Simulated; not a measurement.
# Al2F4H2O2: a short trajectory

What does Al2F4H2O2 do in its first 25 fs with a Nosé-Hoover thermostat, with the temperature set to 300 K?

Method: BLYP/def2-SVP with D3(BJ) dispersion; program: unnamed code, Gaussian basis.

## (1) The geometry

The structure was relaxed beforehand with PBE0-D4 in a triple-zeta def2 set.

SMILES `[F][Al-]1([F])[OH+][Al-]([F])([F])[OH+]1`, 10 atoms, charge 0, spin multiplicity 1.

Atoms are counted from 1 here; the program's logs count them from 0.

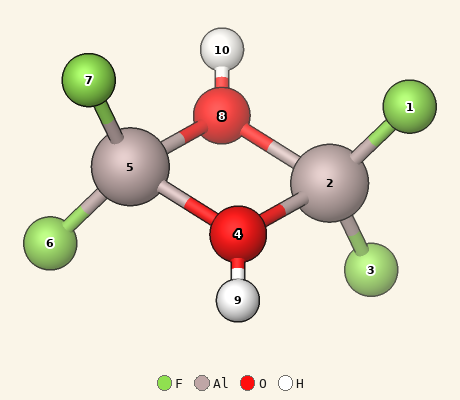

The structure; fluorine green, aluminium light grey, oxygen red, hydrogen white; atoms are numbered from 1 in the order of the file.

## (2) The run

Contents of in.yaml:

```yaml
crystal:
  periodic: [false, false, false]
  atoms:
    - {symbol: F, position_ang: [2.209791, -1.410840, -0.181599]}
    - {symbol: Al, position_ang: [0.731995, -1.075956, 0.450631]}
    - {symbol: F, position_ang: [0.147282, -2.054003, 1.632708]}
    - {symbol: O, position_ang: [0.452333, 0.675568, 0.878340]}
    - {symbol: Al, position_ang: [-0.731894, 1.076012, -0.450657]}
    - {symbol: F, position_ang: [-2.209718, 1.410864, 0.181547]}
    - {symbol: F, position_ang: [-0.147209, 2.054029, -1.632760]}
    - {symbol: O, position_ang: [-0.452289, -0.675530, -0.878317]}
    - {symbol: H, position_ang: [0.445472, 1.041494, 1.763190]}
    - {symbol: H, position_ang: [-0.445762, -1.041650, -1.763082]}
basis:
  gaussian: {orbitals: def2-SVP}
hamiltonian: {xc: {name: BLYP}, dispersion: d3bj}
md: {timestep: 0.5 fs, n_steps: 50, ensemble: nvt_nose_hoover, temperature: 300, initial_velocities: maxwell_boltzmann, seed: 970}
```

Command:

```console
$ dft run in.yaml --threads 4 --pin off --events-out ev --progress --plain --max-ram 11315MiB
```

The program printed:

```text
Functional definition: BLYP
  name "BLYP"
  cite "Becke, Phys. Rev. A 38, 3098 (1988) doi:10.1103/PhysRevA.38.3098"
  cite "Lee, Yang & Parr, Phys. Rev. B 37, 785 (1988) doi:10.1103/PhysRevB.37.785"
  parameter beta = 0.0042
  parameter a = 0.04918
  parameter b = 0.132
  parameter c = 0.2533
  parameter d = 0.349
  exchange = b88_x(beta = beta)
  correlation = lyp_c(a = a, b = b, c = c, d = d)
1380 factors; their error is unknown
mean field evaluation 1: about -28166.6790 eV, gradient 1.1e2 eV
mean field evaluation 2: about -28119.0676 eV, gradient 2.0e2 eV
mean field evaluation 4: about -28184.1367 eV, gradient 9.2e0 eV
mean field evaluation 8: about -28184.2820 eV, gradient 2.6e-2 eV
mean field evaluation 16: about -28184.2035 eV, gradient 1.5e-5 eV
mean field -28184.20348950 eV, -1035.7503742997 hartree, gradient 1.5e-5 eV, S^2 0.000000; 0 other end points of the search recorded, 0 dependent functions left out
the calculation of the forces begins
reference -28184.20387925 eV, -1035.7503886229 hartree; 40, 40 occupied and 90, 90 virtual orbitals, 1380 factors
md step     0: t =     0.00 fs  T =   300.0 K  F+E_penalty+E_count = -28184.67207435 eV  E_kin = 0.310224 eV  conserved = -28184.36185036 eV  (27 SCF iters)
these checks for a lower state are left out or cut short: starts, cluster_reference, orbital_swaps, neighbouring_geometries, increment
1380 factors; their error is unknown
mean field -28184.20893375 eV, -1035.7505743723 hartree, gradient 1.2e-5 eV, S^2 0.000000; 0 other end points of the search recorded, 0 dependent functions left out
the calculation of the forces begins
reference -28184.20932340 eV, -1035.7505886918 hartree; 40, 40 occupied and 90, 90 virtual orbitals, 1380 factors
md step     1: t =     0.50 fs  T =   305.0 K  F+E_penalty+E_count = -28184.67716901 eV  E_kin = 0.315430 eV  conserved = -28184.36173929 eV  (27 SCF iters)
these checks for a lower state are left out or cut short: starts, cluster_reference, orbital_swaps, neighbouring_geometries, increment
1380 factors; their error is unknown
mean field -28184.18621523 eV, -1035.7497394821 hartree, gradient 1.3e-5 eV, S^2 0.000000; 0 other end points of the search recorded, 0 dependent functions left out
the calculation of the forces begins
reference -28184.18660488 eV, -1035.7497538016 hartree; 40, 40 occupied and 90, 90 virtual orbitals, 1380 factors
md step     2: t =     1.00 fs  T =   283.5 K  F+E_penalty+E_count = -28184.65408225 eV  E_kin = 0.293166 eV  conserved = -28184.36091593 eV  (27 SCF iters)
[... from here on, the SCF cycles and remarks between the steps are left out ...]
md step     3: t =     1.50 fs  T =   246.0 K  F+E_penalty+E_count = -28184.61430292 eV  E_kin = 0.254408 eV  conserved = -28184.35989529 eV  (28 SCF iters)
md step     4: t =     2.00 fs  T =   207.1 K  F+E_penalty+E_count = -28184.57321531 eV  E_kin = 0.214188 eV  conserved = -28184.35903006 eV  (28 SCF iters)
md step     5: t =     2.50 fs  T =   179.7 K  F+E_penalty+E_count = -28184.54430616 eV  E_kin = 0.185811 eV  conserved = -28184.35850377 eV  (28 SCF iters)
md step     6: t =     3.00 fs  T =   171.7 K  F+E_penalty+E_count = -28184.53591378 eV  E_kin = 0.177531 eV  conserved = -28184.35839946 eV  (28 SCF iters)
md step     7: t =     3.50 fs  T =   184.7 K  F+E_penalty+E_count = -28184.54968694 eV  E_kin = 0.190970 eV  conserved = -28184.35874658 eV  (28 SCF iters)
md step     8: t =     4.00 fs  T =   213.4 K  F+E_penalty+E_count = -28184.58009530 eV  E_kin = 0.220622 eV  conserved = -28184.35952048 eV  (28 SCF iters)
md step     9: t =     4.50 fs  T =   246.1 K  F+E_penalty+E_count = -28184.61503079 eV  E_kin = 0.254517 eV  conserved = -28184.36058472 eV  (28 SCF iters)
md step    10: t =     5.00 fs  T =   267.7 K  F+E_penalty+E_count = -28184.63834047 eV  E_kin = 0.276842 eV  conserved = -28184.36159956 eV  (28 SCF iters)
md step    11: t =     5.50 fs  T =   264.6 K  F+E_penalty+E_count = -28184.63550254 eV  E_kin = 0.273642 eV  conserved = -28184.36199290 eV  (27 SCF iters)
md step    12: t =     6.00 fs  T =   233.4 K  F+E_penalty+E_count = -28184.60238827 eV  E_kin = 0.241330 eV  conserved = -28184.36122235 eV  (28 SCF iters)
md step    13: t =     6.50 fs  T =   187.1 K  F+E_penalty+E_count = -28184.55266644 eV  E_kin = 0.193435 eV  conserved = -28184.35942488 eV  (28 SCF iters)
md step    14: t =     7.00 fs  T =   151.7 K  F+E_penalty+E_count = -28184.51451157 eV  E_kin = 0.156910 eV  conserved = -28184.35782156 eV  (28 SCF iters)
md step    15: t =     7.50 fs  T =   149.5 K  F+E_penalty+E_count = -28184.51212382 eV  E_kin = 0.154572 eV  conserved = -28184.35779876 eV  (29 SCF iters)
md step    16: t =     8.00 fs  T =   180.7 K  F+E_penalty+E_count = -28184.54591352 eV  E_kin = 0.186865 eV  conserved = -28184.35933058 eV  (28 SCF iters)
md step    17: t =     8.50 fs  T =   224.4 K  F+E_penalty+E_count = -28184.59276471 eV  E_kin = 0.232036 eV  conserved = -28184.36105667 eV  (28 SCF iters)
md step    18: t =     9.00 fs  T =   255.3 K  F+E_penalty+E_count = -28184.62546560 eV  E_kin = 0.264011 eV  conserved = -28184.36184028 eV  (28 SCF iters)
md step    19: t =     9.50 fs  T =   260.1 K  F+E_penalty+E_count = -28184.63007071 eV  E_kin = 0.268969 eV  conserved = -28184.36155193 eV  (28 SCF iters)
md step    20: t =    10.00 fs  T =   240.7 K  F+E_penalty+E_count = -28184.60909273 eV  E_kin = 0.248950 eV  conserved = -28184.36065762 eV  (28 SCF iters)
md step    21: t =    10.50 fs  T =   209.0 K  F+E_penalty+E_count = -28184.57518971 eV  E_kin = 0.216110 eV  conserved = -28184.35965468 eV  (29 SCF iters)
md step    22: t =    11.00 fs  T =   179.2 K  F+E_penalty+E_count = -28184.54352736 eV  E_kin = 0.185298 eV  conserved = -28184.35885991 eV  (28 SCF iters)
md step    23: t =    11.50 fs  T =   163.2 K  F+E_penalty+E_count = -28184.52650506 eV  E_kin = 0.168759 eV  conserved = -28184.35842902 eV  (28 SCF iters)
md step    24: t =    12.00 fs  T =   167.5 K  F+E_penalty+E_count = -28184.53094484 eV  E_kin = 0.173253 eV  conserved = -28184.35842818 eV  (28 SCF iters)
md step    25: t =    12.50 fs  T =   192.2 K  F+E_penalty+E_count = -28184.55683841 eV  E_kin = 0.198763 eV  conserved = -28184.35887534 eV  (28 SCF iters)
md step    26: t =    13.00 fs  T =   230.4 K  F+E_penalty+E_count = -28184.59708664 eV  E_kin = 0.238237 eV  conserved = -28184.35972758 eV  (28 SCF iters)
md step    27: t =    13.50 fs  T =   269.4 K  F+E_penalty+E_count = -28184.63842184 eV  E_kin = 0.278580 eV  conserved = -28184.36081505 eV  (27 SCF iters)
md step    28: t =    14.00 fs  T =   293.8 K  F+E_penalty+E_count = -28184.66446379 eV  E_kin = 0.303794 eV  conserved = -28184.36175221 eV  (28 SCF iters)
md step    29: t =    14.50 fs  T =   291.3 K  F+E_penalty+E_count = -28184.66202953 eV  E_kin = 0.301277 eV  conserved = -28184.36194883 eV  (28 SCF iters)
md step    30: t =    15.00 fs  T =   261.5 K  F+E_penalty+E_count = -28184.63002030 eV  E_kin = 0.270378 eV  conserved = -28184.36094714 eV  (29 SCF iters)
md step    31: t =    15.50 fs  T =   220.2 K  F+E_penalty+E_count = -28184.58538268 eV  E_kin = 0.227688 eV  conserved = -28184.35909473 eV  (28 SCF iters)
md step    32: t =    16.00 fs  T =   193.9 K  F+E_penalty+E_count = -28184.55676881 eV  E_kin = 0.200506 eV  conserved = -28184.35774917 eV  (28 SCF iters)
md step    33: t =    16.50 fs  T =   201.0 K  F+E_penalty+E_count = -28184.56435733 eV  E_kin = 0.207824 eV  conserved = -28184.35810389 eV  (28 SCF iters)
md step    34: t =    17.00 fs  T =   236.7 K  F+E_penalty+E_count = -28184.60289541 eV  E_kin = 0.244770 eV  conserved = -28184.35979448 eV  (28 SCF iters)
md step    35: t =    17.50 fs  T =   277.7 K  F+E_penalty+E_count = -28184.64675201 eV  E_kin = 0.287149 eV  conserved = -28184.36138944 eV  (28 SCF iters)
md step    36: t =    18.00 fs  T =   300.3 K  F+E_penalty+E_count = -28184.67053088 eV  E_kin = 0.310511 eV  conserved = -28184.36194018 eV  (28 SCF iters)
md step    37: t =    18.50 fs  T =   294.4 K  F+E_penalty+E_count = -28184.66387435 eV  E_kin = 0.304450 eV  conserved = -28184.36148331 eV  (28 SCF iters)
md step    38: t =    19.00 fs  T =   264.8 K  F+E_penalty+E_count = -28184.63211632 eV  E_kin = 0.273781 eV  conserved = -28184.36052390 eV  (28 SCF iters)
md step    39: t =    19.50 fs  T =   224.3 K  F+E_penalty+E_count = -28184.58918558 eV  E_kin = 0.231959 eV  conserved = -28184.35953079 eV  (28 SCF iters)
md step    40: t =    20.00 fs  T =   187.5 K  F+E_penalty+E_count = -28184.55028960 eV  E_kin = 0.193910 eV  conserved = -28184.35878370 eV  (27 SCF iters)
md step    41: t =    20.50 fs  T =   165.6 K  F+E_penalty+E_count = -28184.52717708 eV  E_kin = 0.171256 eV  conserved = -28184.35841505 eV  (28 SCF iters)
md step    42: t =    21.00 fs  T =   164.2 K  F+E_penalty+E_count = -28184.52571206 eV  E_kin = 0.169813 eV  conserved = -28184.35847972 eV  (28 SCF iters)
md step    43: t =    21.50 fs  T =   182.3 K  F+E_penalty+E_count = -28184.54484609 eV  E_kin = 0.188536 eV  conserved = -28184.35898677 eV  (28 SCF iters)
md step    44: t =    22.00 fs  T =   212.2 K  F+E_penalty+E_count = -28184.57653239 eV  E_kin = 0.219442 eV  conserved = -28184.35988022 eV  (28 SCF iters)
md step    45: t =    22.50 fs  T =   240.6 K  F+E_penalty+E_count = -28184.60688723 eV  E_kin = 0.248844 eV  conserved = -28184.36096604 eV  (27 SCF iters)
md step    46: t =    23.00 fs  T =   252.3 K  F+E_penalty+E_count = -28184.61962916 eV  E_kin = 0.260871 eV  conserved = -28184.36182878 eV  (27 SCF iters)
md step    47: t =    23.50 fs  T =   236.1 K  F+E_penalty+E_count = -28184.60281445 eV  E_kin = 0.244165 eV  conserved = -28184.36186961 eV  (27 SCF iters)
md step    48: t =    24.00 fs  T =   193.8 K  F+E_penalty+E_count = -28184.55774085 eV  E_kin = 0.200396 eV  conserved = -28184.36069820 eV  (27 SCF iters)
md step    49: t =    24.50 fs  T =   143.6 K  F+E_penalty+E_count = -28184.50382215 eV  E_kin = 0.148483 eV  conserved = -28184.35880048 eV  (28 SCF iters)
these checks for a lower state are left out or cut short: starts, cluster_reference, orbital_swaps, neighbouring_geometries, increment
1380 factors; their error is unknown
mean field -28184.01309333 eV, -1035.7433773697 hartree, gradient 2.0e-5 eV, S^2 0.000000; 0 other end points of the search recorded, 0 dependent functions left out
the calculation of the forces begins
reference -28184.01348134 eV, -1035.7433916289 hartree; 40, 40 occupied and 90, 90 virtual orbitals, 1380 factors
1380 factors; their error is unknown
mean field evaluation 416: about -28184.0917 eV, gradient 1.6e-1 eV
mean field -28184.01309333 eV, -1035.7433773697 hartree, gradient 2.0e-5 eV, S^2 0.000000; 1 other end points of the search recorded, 0 dependent functions left out
the calculation of the forces begins
reference -28184.01348134 eV, -1035.7433916289 hartree; 40, 40 occupied and 90, 90 virtual orbitals, 1380 factors
md step    50: t =    25.00 fs  T =   112.4 K  F+E_penalty+E_count = -28184.47026579 eV  E_kin = 0.116211 eV  conserved = -28184.35760120 eV  (28 SCF iters)
Total energy: -28184.47065381 eV, -1035.7601924070 hartree
Atom 0 at     2.258195    -1.363411    -0.245943 Å, force    -0.779099    -0.152181     0.540289 eV/Å
Atom 1 at     0.728273    -1.141556     0.470119 Å, force     0.212510     0.344043    -0.286725 eV/Å
Atom 2 at     0.071209    -2.094935     1.716579 Å, force     0.464234     0.449804    -0.706649 eV/Å
Atom 3 at     0.531069     0.719107     0.915489 Å, force    -0.284173    -1.200070    -1.422437 eV/Å
Atom 4 at    -0.701388     1.118429    -0.421539 Å, force    -0.390833     0.415581    -0.672577 eV/Å
Atom 5 at    -2.277441     1.357198     0.172922 Å, force     0.801185     0.038685    -0.185673 eV/Å
Atom 6 at    -0.146836     2.100862    -1.718419 Å, force    -0.347028    -0.631654     1.027494 eV/Å
Atom 7 at    -0.470237    -0.683113    -0.911067 Å, force     0.373134     1.413560     4.266394 eV/Å
Atom 8 at     0.603785     0.993594     1.824433 Å, force    -0.042601     0.535203     1.013077 eV/Å
Atom 9 at    -0.494960    -0.937557    -1.786209 Å, force    -0.007330    -1.212971    -3.573195 eV/Å
Dipole moment:     0.098145    -0.064926     0.128359 e Å
```

Wall time 86 s (4 threads of Arm Neoverse V2, shared host).

## (3) The trajectory

One row in 4; energies are counted from the first frame:

| time (fs) | T (K) | potential (meV) | conserved (meV) | O8–H10 (Å) |
| --- | --- | --- | --- | --- |
| 0.0 | 300 | 0.0 | 0.00 | 0.958 |
| 2.0 | 207 | 98.9 | 2.82 | 1.037 |
| 4.0 | 213 | 92.0 | 2.33 | 1.024 |
| 6.0 | 233 | 69.7 | 0.63 | 0.937 |
| 8.0 | 181 | 126.2 | 2.52 | 0.922 |
| 10.0 | 241 | 63.0 | 1.19 | 1.008 |
| 12.0 | 168 | 141.1 | 3.42 | 1.044 |
| 14.0 | 294 | 7.6 | 0.10 | 0.979 |
| 16.0 | 194 | 115.3 | 4.10 | 0.911 |
| 18.0 | 300 | 1.5 | -0.09 | 0.968 |
| 20.0 | 188 | 121.8 | 3.07 | 1.042 |
| 22.0 | 212 | 95.5 | 1.97 | 1.020 |
| 24.0 | 194 | 114.3 | 1.15 | 0.932 |

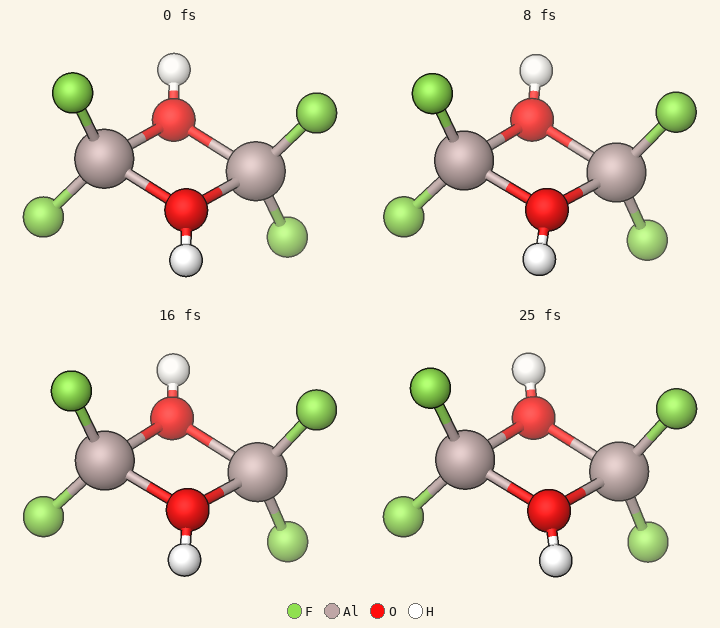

Four frames; sticks are those of the first frame.

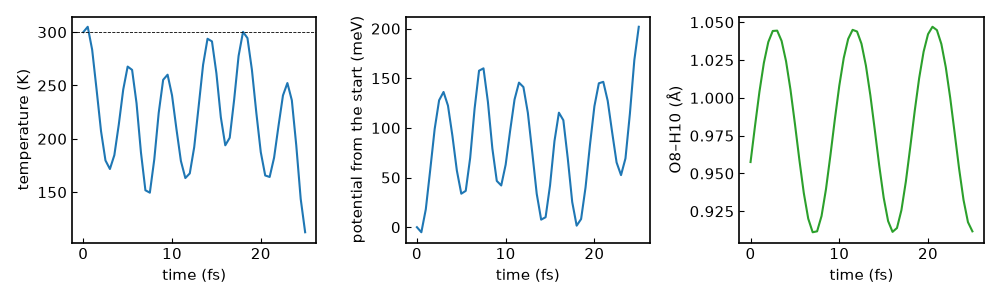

Temperature (the set value dashed), potential energy and the bond that swings most.

Positions (Å) and forces (eV/Å) at 25.0 fs:

```xyz
10

F     2.258   -1.363   -0.246   -0.779   -0.152    0.540
Al    0.728   -1.142    0.470    0.213    0.344   -0.287
F     0.071   -2.095    1.717    0.464    0.450   -0.707
O     0.531    0.719    0.915   -0.284   -1.200   -1.422
Al   -0.701    1.118   -0.422   -0.391    0.416   -0.673
F    -2.277    1.357    0.173    0.801    0.039   -0.186
F    -0.147    2.101   -1.718   -0.347   -0.632    1.027
O    -0.470   -0.683   -0.911    0.373    1.414    4.266
H     0.604    0.994    1.824   -0.043    0.535    1.013
H    -0.495   -0.938   -1.786   -0.007   -1.213   -3.573
```

## (4) Summary of results

| quantity | value |
| --- | --- |
| length | 50 steps of 0.5 fs |
| temperature, first and last frame | 300, 112 K |
| temperature, second half | mean 225 K, from 112 to 300 K |
| swing of the potential | 207 meV |
| largest change of the conserved energy | 4.25 meV |
| range of O8–H10 | 0.911 to 1.047 Å |

**Reading.** From 300 K at the start the temperature swings between 112 and 305 K: with 10 atoms it has no steady value yet; energy flows between kinetic and potential parts, and any thermostat adds or takes heat. The conserved energy moves by 4.25 meV, 2.1 % of the potential's swing, so the step is short enough for this stretch. O8–H10 swings most, by 0.14 Å; no bond breaks. A run of 25 fs gives no averages.
